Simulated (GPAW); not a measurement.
# SnSe2: what the settings do to the optical spectrum

Aim: to see which settings the spectrum of SnSe2 depends on, and what each costs.

Main program and level: GPAW 26.7.0; DFT, LDA, plane-wave PAW (GPAW data sets), scalar-relativistic, RPA, optical limit.

## (1) The structure

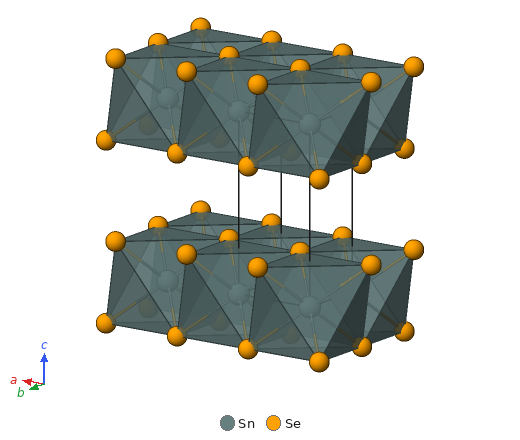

The cell as given, from a free direction (tin teal, selenium orange). 2×1×1 cells are drawn. Some periodic images of atoms are drawn too.

Structure file:

```cif
data_structure
_symmetry_space_group_name_H-M 'P-3m1'
_symmetry_Int_Tables_number 164
_cell_length_a 3.8110
_cell_length_b 3.8110
_cell_length_c 6.1360
_cell_angle_alpha 90.000
_cell_angle_beta 90.000
_cell_angle_gamma 120.000
_cell_volume 77.18
loop_
_atom_site_label
_atom_site_type_symbol
_atom_site_symmetry_multiplicity
_atom_site_Wyckoff_symbol
_atom_site_fract_x
_atom_site_fract_y
_atom_site_fract_z
_atom_site_occupancy
Sn1 Sn 1 a 0.00000 0.00000 0.00000 1
Se1 Se 2 d 0.66667 0.33333 0.75100 1
```

## (2) Ground state

The self-consistent density comes first; it also tells whether there is a gap, which decides the occupations and the need for a Drude term.

This step: DFT, LDA, plane-wave PAW (GPAW data sets), scalar-relativistic, ground state (GPAW 26.7.0).

The input, gs.py:

```python
from ase import Atoms
from ase.dft.bandgap import bandgap
from gpaw import GPAW, PW, FermiDirac

atoms = Atoms(['Sn', 'Se', 'Se'],
              cell=[[3.810999999987, 0.000000000000, 0.000000000000],
                    [-1.905499999994, 3.300422813811, 0.000000000000],
                    [0.000000000000, 0.000000000000, 6.136000000000]],
              scaled_positions=[[0.000000000000, 0.000000000000, 0.000000000000],
                                [0.666666666667, 0.333333333333, 0.751000000000],
                                [0.333333333333, 0.666666666667, 0.249000000000]],
              pbc=[True, True, True])
atoms.calc = GPAW(mode=PW(450), xc='LDA', kpts={'size': (9, 9, 4), 'gamma': True},
                  occupations=FermiDirac(0.05), maxiter=150, txt='gs.txt')
print('energy (eV)', atoms.get_potential_energy())
print('Fermi level (eV)', atoms.calc.get_fermi_level())
print('valence electrons', atoms.calc.get_number_of_electrons())
print('gap (eV)', bandgap(atoms.calc, output=None)[0])
print('direct gap (eV)', bandgap(atoms.calc, direct=True, output=None)[0])
atoms.calc.write('gs.gpw')
```

Run with:

```bash
> OMP_NUM_THREADS=1 python gs.py
```

Numbers of over 12 decimals in the logs are rounded to 6 here.

The program printed:

```text
__  _  _
 | _ |_)|_||  |
 |__||  | ||/\| - 26.7.0

Versions:
  Python: 3.12.14
  ASE:    3.29.0
  Numpy:  2.5.5
  Scipy:  1.18.1
  Libxc:  7.0.0

Input parameters:
  mode=PW(ecut=450.000000),
  kpts=MonkhorstPack(size=(9, 9, 4), gamma=True),
  maxiter=150,
  occupations=Occupations(name='fermi-dirac', width=0.05, fixmagmom=False),
  xc=XC(name='LDA')

Diagonalizing LCAO Hamiltonian
Converting LCAO to pw mode

[...]
|         15 |         9.385 |     0.000 |
|         16 |         9.385 |     0.000 |

Gap: 0.639 eV
Transition (v -> c):
  (s=0, k=7, n=12, [0.22, -0.11, 0.00]) -> (s=0, k=32, n=13, [0.44, 0.00, -0.25])
Direct/indirect transitions are different
Direct gap: 0.880 eV
Transition at: (s=0, k=0, n=12, [0.00, 0.00, 0.00])

--- standard output ---
energy (eV) -13.952031
Fermi level (eV) 5.209138
valence electrons 26.0
gap (eV) 0.639127
direct gap (eV) 0.880232
[key lines of the parts left out:]
Converged in 10 steps
Free energy:     -13.952069
dipole moment: (-6.404617, -11.093121, -20.623840)  # |e|*Ang
```

Run time: 18 s. Hardware: 1 thread of Arm Neoverse V1, shared host; peak memory 0.17 GiB.

Numbers from this step:

| Item | Value |
| --- | --- |
| energy | -13.95 eV |
| Fermi energy | 5.209 eV |
| gap on the k-mesh | 0.6391 eV |
| direct gap on the mesh | 0.8802 eV |
| electrons | 26 |

There is a gap, 0.64 eV on this mesh (points off the mesh can give less), so no carriers' term is needed.

## (3) Bands for the response

At the fixed density, many empty bands are solved on the mesh of the response, since the spectrum sums over them.

This step: DFT, LDA, plane-wave PAW (GPAW data sets), scalar-relativistic, bands at fixed density (GPAW 26.7.0).

The input, nscf.py:

```python
from ase.dft.bandgap import bandgap
from gpaw import GPAW, FermiDirac

calc = GPAW('gs.gpw').fixed_density(kpts={'size': (12, 12, 12), 'gamma': True}, nbands=57, convergence={'bands': 51},
                                    occupations=FermiDirac(0.001), txt='nscf.txt')
print('gap (eV)', bandgap(calc, output=None)[0])
print('direct gap (eV)', bandgap(calc, direct=True, output=None)[0])
print('top band over the Fermi level (eV)', min(calc.get_eigenvalues(kpt=k)[50] for k in range(len(calc.get_ibz_k_points()))) - calc.get_fermi_level())
calc.write('full.gpw', mode='all')
```

Run with:

```bash
> OMP_NUM_THREADS=1 python nscf.py
```

The program printed:

```text
Diagonalizing LCAO Hamiltonian
Converting LCAO to pw mode
convergence criteria:
- Maximum integral of absolute [eigenst]ate change: 4e-08 eV^2 / valence electron
maximum number of iterations: 150

SCF iterations
|iter     |      energy | eigst |  dens |
|iter:   1||             | +3.62 |       |
|iter:   2||             | +2.33 |       |
|iter:   3||             | +1.34 |       |
[...]
|iter:  12||             | -6.42 |       |
|iter:  13||             | -7.04 |       |
|iter:  14||             | -7.54c|       |
SCF steps: 14
  __  _  _
 | _ |_)|_||  |
 |__||  | ||/\| - 26.7.0

Versions:
  Python: 3.12.14
  ASE:    3.29.0
  Numpy:  2.5.5
  Scipy:  1.18.1
  Libxc:  7.0.0

Input parameters:
  mode=PW(ecut=450.000000),
  convergence={'bands': 51},
  gpts=array([20, 20, 32]),
  kpts=MonkhorstPack(size=(12, 12, 12), gamma=True),
  maxiter=150,
  nbands=57,
  occupations=Occupations(name='fermi-dirac', width=0.001, fixmagmom=False),
  parallel={},
  xc=XC(name='LDA')

--- standard output ---
gap (eV) 0.580630
direct gap (eV) 0.880232
top band over the Fermi level (eV) 29.072281
```

Wall time 6 min (1 thread); peak memory 0.52 GiB.

This step gave:

- gap on the k-mesh: 0.5806 eV

## (4) Dielectric function, RPA

Transitions between filled and empty bands, summed over the zone, give the optical response, so mesh, band count and broadening shape it.

The induced potential is part of this response.

This step: DFT, LDA, plane-wave PAW (GPAW data sets), scalar-relativistic, RPA, optical limit (GPAW 26.7.0).

The input, df.py:

```python
from gpaw.response.df import DielectricFunction

df = DielectricFunction('full.gpw', frequencies={'type': 'nonlinear', 'domega0': 0.03, 'omega2': 8},
                        ecut=80,
                        eta=0.1,
                        nbands=51,
                        txt='df.txt')
for direction in ['x', 'z']:
    df.get_dielectric_function(xc='RPA', direction=direction, filename=f'df_{direction}.csv')
```

Run with:

```bash
> OMP_NUM_THREADS=1 python df.py
```

The program printed:

```text
Using integrator: PointIntegrator
NonLinearFrequencyDescriptor(from 0.000 to 54.352 eV, 476 points)
Nonperiodic BCs:  [False False False]
Using integrator: PointIntegrator
NonLinearFrequencyDescriptor(from 0.000 to 54.352 eV, 476 points)
Nonperiodic BCs:  [False False False]

Calculating chi0 body with:
    Ground state adapter containing:
    Number of spins: 1
    Number of kpoints: 1728
    Number of irreducible kpoints: 193
    Number of completely occupied states: 13
    Number of partially occupied states: 13

    Linear response parametrization:
    q_c: [0.0, 0.0, 0.0]
[...]
Calculating chi0 optical extensions with:
    Ground state adapter containing:
    Number of spins: 1
    Number of kpoints: 1728
    Number of irreducible kpoints: 193
    Number of completely occupied states: 13
    Number of partially occupied states: 13

    Linear response parametrization:
    Number of frequency points: 476
    Planewave cutoff: 80.0
    Number of bands: 51
    Number of planewaves: 135
    Broadening (eta): 0.1
Integrating chi0 head and wings.

Symmetries of q_c:
    Direct symmetries (Uq -> q): 12
    Indirect symmetries (TUq -> q): 0
In total 12 allowed symmetries.

193 groups of equivalent kpoints. 88.831019% reduction.

Integral kind: spectral function wings
```

Run time: 56 s. Hardware: 1 thread; peak memory 0.65 GiB.

This step gave:

| Quantity | Value |
| --- | --- |
| electronic dielectric constant ε∞, mean over x, y and z (by symmetry where fewer were run) | 10.68 |
| centre of weight of the strongest loss peak in the window | 17.41 eV |

The Im ε has structure finer than the step of the table below, so its rows give means over 2.5 eV, whole bins alone (the curve runs from 0 to 28.9 eV). Peaks (eV: height): E ∥ x 4.11: 16.9, 4.84: 15.7; E ∥ z 1.52: 11.1, 5.22: 6.83, 8.96: 6.08.

Sum at mesh points, not converged in k; values under the direct gap are tails of Lorentzian lines. Im ε against photon energy; means over each step:

```csv
photon energy (eV),E ∥ x,E ∥ z
2.5,7.38,4.98
5.0,11.5,4.78
7.5,4.04,4.20
10.0,2.17,4.70
12.5,0.980,1.76
15.0,0.663,0.752
17.5,0.336,0.415
20.0,0.288,0.246
22.5,0.217,0.190
25.0,0.233,0.256
27.5,0.255,0.281
```

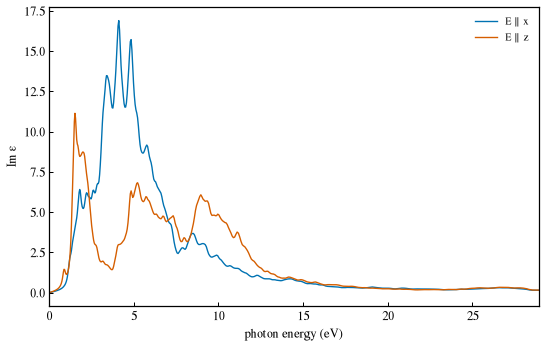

Im ε, plotted against photon energy.

## (5) Fewer bands

Against step 4, at the same geometry, the band count changes.

How many empty bands does the window need?

df.py: that of step 4 with these lines changed.

```diff
@@ -5,5 +5,5 @@
                         eta=0.1,
-                        nbands=51,
+                        nbands=25,
                         txt='df.txt')
-for direction in ['x', 'z']:
+for direction in ['x']:
     df.get_dielectric_function(xc='RPA', direction=direction, filename=f'df_{direction}.csv')
```

Run with:

```bash
> OMP_NUM_THREADS=1 python df.py
```

The program printed:

```text
Using integrator: PointIntegrator
NonLinearFrequencyDescriptor(from 0.000 to 37.002 eV, 424 points)
Nonperiodic BCs:  [False False False]
Using integrator: PointIntegrator
NonLinearFrequencyDescriptor(from 0.000 to 37.002 eV, 424 points)
Nonperiodic BCs:  [False False False]

Calculating chi0 body with:
    Ground state adapter containing:
    Number of spins: 1
    Number of kpoints: 1728
    Number of irreducible kpoints: 193
    Number of completely occupied states: 13
    Number of partially occupied states: 13

    Linear response parametrization:
    q_c: [0.0, 0.0, 0.0]
[...]
Calculating chi0 optical extensions with:
    Ground state adapter containing:
    Number of spins: 1
    Number of kpoints: 1728
    Number of irreducible kpoints: 193
    Number of completely occupied states: 13
    Number of partially occupied states: 13

    Linear response parametrization:
    Number of frequency points: 424
    Planewave cutoff: 80.0
    Number of bands: 25
    Number of planewaves: 135
    Broadening (eta): 0.1
Integrating chi0 head and wings.

Symmetries of q_c:
    Direct symmetries (Uq -> q): 12
    Indirect symmetries (TUq -> q): 0
In total 12 allowed symmetries.

193 groups of equivalent kpoints. 88.831019% reduction.

Integral kind: spectral function wings
```

The job ended after 29 s (1 thread; peak memory 0.6 GiB).

This step gave:

* electronic dielectric constant ε∞ along x: 11.27

The runs together. Im ε against photon energy; read off at these points:

```csv
photon energy (eV),base run,fewer bands
0.0,0,0
1.0,0.664,0.661
2.0,5.24,5.20
3.0,7.65,7.54
3.4,13.5,13.2
4.0,15.1,14.8
4.8,15.6,15.3
5.0,12.7,12.5
6.0,8.15,8.11
7.0,4.58,4.76
8.0,2.71,2.72
9.0,3.03,3.09
10.0,2.21,2.35
11.0,1.52,-
12.0,0.988,-
13.0,0.863,-
14.0,0.831,-
15.0,0.660,-
16.0,0.486,-
17.0,0.358,-
18.0,0.318,-
19.0,0.344,-
20.0,0.280,-
21.0,0.279,-
22.0,0.230,-
23.0,0.212,-
24.0,0.195,-
25.0,0.228,-
26.0,0.273,-
27.0,0.304,-
28.0,0.232,-
```

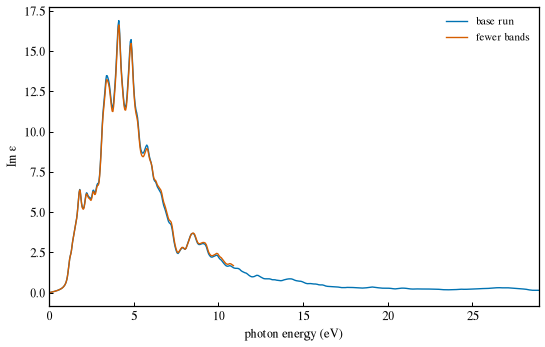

Im ε, plotted against photon energy.

ε∞ along x goes from 11.4 to 11.3, at about the same cost with the bands' step included (this step alone took 29 s, against 56 s). The two runs hold different numbers of directions, so their times don't compare closely.

## (6) One more variant

In this try the input is made faulty on purpose, to show what that does.

df.py: that of step 5 with these lines changed.

```diff
@@ -5,3 +5,3 @@
                         eta=0.1,
-                        nbands=25,
+                        nbands=14,
                         txt='df.txt')
```

Run with:

```bash
> OMP_NUM_THREADS=1 python df.py
```

The program printed:

```text
Using integrator: PointIntegrator
NonLinearFrequencyDescriptor(from 0.000 to 23.742 eV, 356 points)
Nonperiodic BCs:  [False False False]
Using integrator: PointIntegrator
NonLinearFrequencyDescriptor(from 0.000 to 23.742 eV, 356 points)
Nonperiodic BCs:  [False False False]

Calculating chi0 body with:
    Ground state adapter containing:
    Number of spins: 1
    Number of kpoints: 1728
    Number of irreducible kpoints: 193
    Number of completely occupied states: 13
    Number of partially occupied states: 13

    Linear response parametrization:
    q_c: [0.0, 0.0, 0.0]
    Number of frequency points: 356
    Planewave cutoff: 80.0
    Number of bands: 14
    Number of planewaves: 135
    Broadening (eta): 0.1

Integrating chi0 body.

Symmetries of q_c:
    Direct symmetries (Uq -> q): 12
    Indirect symmetries (TUq -> q): 0
In total 12 allowed symmetries.

193 groups of equivalent kpoints. 88.831019% reduction.

Integral kind: spectral function

Calculating chi0 optical extensions with:
    Ground state adapter containing:
    Number of spins: 1
    Number of kpoints: 1728
    Number of irreducible kpoints: 193
    Number of completely occupied states: 13
    Number of partially occupied states: 13

    Linear response parametrization:
    Number of frequency points: 356
    Planewave cutoff: 80.0
    Number of bands: 14
    Number of planewaves: 135
    Broadening (eta): 0.1
Integrating chi0 head and wings.

Symmetries of q_c:
    Direct symmetries (Uq -> q): 12
    Indirect symmetries (TUq -> q): 0
In total 12 allowed symmetries.

193 groups of equivalent kpoints. 88.831019% reduction.

Integral kind: spectral function wings
```

Elapsed: 15 s, on 1 thread; peak memory 0.54 GiB.

The run finished. A setting was moved off its sound value on purpose, so it serves as a test and not as the result.

The fault put into the input: too few bands in the response.

The cure is to go back to the base run's input.

ε∞ along x goes from 11.4 to 7.05 and another loss peak is now the strongest, at 9.11 eV against 17.4 eV before, at about the same cost with the bands' step included (this step alone took 15 s, against 56 s).

The runs together. Im ε against photon energy; read off at these points:

```csv
photon energy (eV),sound run,this run
0.00,0,0
2.50,5.90,5.80
3.34,13.1,10.5
3.38,13.4,10.5
4.11,16.9,9.41
5.00,12.7,2.60
7.50,2.62,0.106
10.00,2.21,0.0212
12.50,0.972,0.0151
15.00,0.660,0.0809
17.50,0.319,0.00416
20.00,0.280,0.00216
22.50,0.226,0.0130
25.00,0.228,-
27.50,0.274,-
```

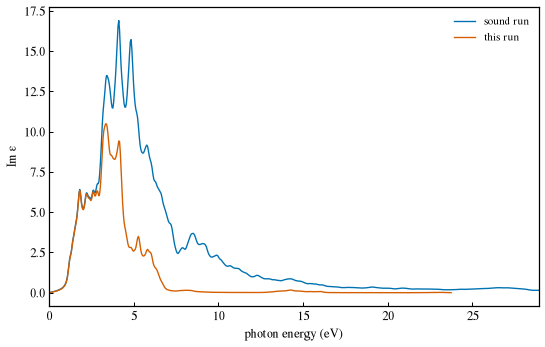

Im ε against photon energy.

## (7) Local-field cutoff, 15 eV

Local fields come from the short-wavelength part of the response; the cutoff sets how many plane waves describe it.

The input, df.py:

```python
from gpaw.response.df import DielectricFunction

df = DielectricFunction('full.gpw', frequencies={'type': 'nonlinear', 'domega0': 0.03, 'omega2': 8},
                        ecut=15,
                        eta=0.1,
                        nbands=51,
                        txt='df.txt')
for direction in ['z']:
    df.get_dielectric_function(xc='RPA', direction=direction, filename=f'df_{direction}.csv')
```

Run with:

```bash
> OMP_NUM_THREADS=1 python df.py
```

The program printed:

```text
Using integrator: PointIntegrator
NonLinearFrequencyDescriptor(from 0.000 to 54.352 eV, 476 points)
Nonperiodic BCs:  [False False False]
Using integrator: PointIntegrator
NonLinearFrequencyDescriptor(from 0.000 to 54.352 eV, 476 points)
Nonperiodic BCs:  [False False False]

Calculating chi0 body with:
    Ground state adapter containing:
    Number of spins: 1
    Number of kpoints: 1728
    Number of irreducible kpoints: 193
    Number of completely occupied states: 13
    Number of partially occupied states: 13

    Linear response parametrization:
    q_c: [0.0, 0.0, 0.0]
[...]
Calculating chi0 optical extensions with:
    Ground state adapter containing:
    Number of spins: 1
    Number of kpoints: 1728
    Number of irreducible kpoints: 193
    Number of completely occupied states: 13
    Number of partially occupied states: 13

    Linear response parametrization:
    Number of frequency points: 476
    Planewave cutoff: 15.0
    Number of bands: 51
    Number of planewaves: 9
    Broadening (eta): 0.1
Integrating chi0 head and wings.

Symmetries of q_c:
    Direct symmetries (Uq -> q): 12
    Indirect symmetries (TUq -> q): 0
In total 12 allowed symmetries.

193 groups of equivalent kpoints. 88.831019% reduction.

Integral kind: spectral function wings
```

Run time: 47 s. Hardware: 1 thread; peak memory 0.26 GiB.

This step gave:

```
centre of weight of the main loss peak, E along z : 18.55 eV
electronic dielectric constant ε∞ along z         : 9.998
```

The local-field cutoff is low, so local fields may not be converged.

(Part 1 of 2 ends here.)

[Machine, clock and banner lines and Python warnings are left out of the logs.]

[Logs are printed without paths, hosts, clocks, repeated set-up lines and the standing remarks that a program may print on its own settings, such as how far it seeks lower states.]

[Hosts, paths, dates, database ids (printed as entryN), source tags and the programs' standing remarks are cut or masked in the printed files.]
